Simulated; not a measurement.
# Heat capacity of BePd from its phonons

BePd, cubic, space group Pm3̄m (No. 221), a = 2.812 Å. The phonons behind the curve were computed with r²SCAN by density-functional perturbation theory on 4 × 4 × 4 wavevectors (a plane-wave cutoff of 500 eV and 16 × 16 × 16 k-points), at the computed lattice constants.

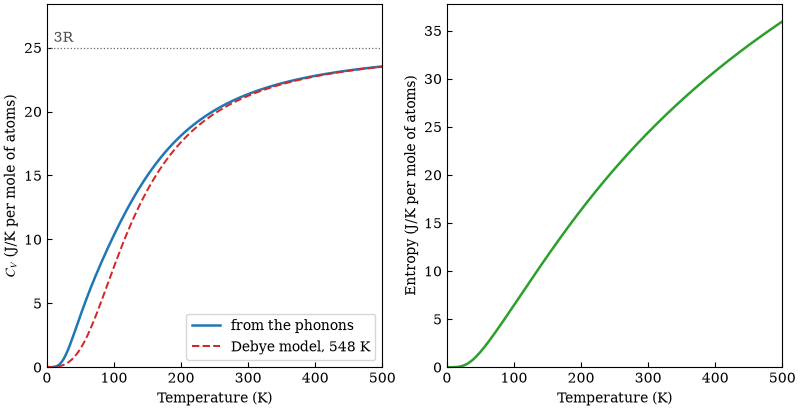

At 300 K the heat capacity is 21.4 J/K per mole of atoms, 86 % of the classical 3R = 24.9. It passes half of the classical value at 121 K. The highest phonon frequency is 451 cm⁻¹, which corresponds to 649 K: far below that temperature the stiffest modes are hardly excited. The dashed line is a Debye model with 548 K, taken from the second moment of the spectrum. It departs most near 69 K, where it is 3.2 J/K lower than the sum over the computed modes. The vibrational entropy at 300 K is 24.4 J/K per mole of atoms. All of this is harmonic, at constant volume.

Measured cost: 22 min on 4 threads of Arm Neoverse V2, shared host (DFPT phonons, r2SCAN, BePd, 2 atoms, k-mesh 16×16×16, cutoff 500 eV, q-mesh 4×4×4).
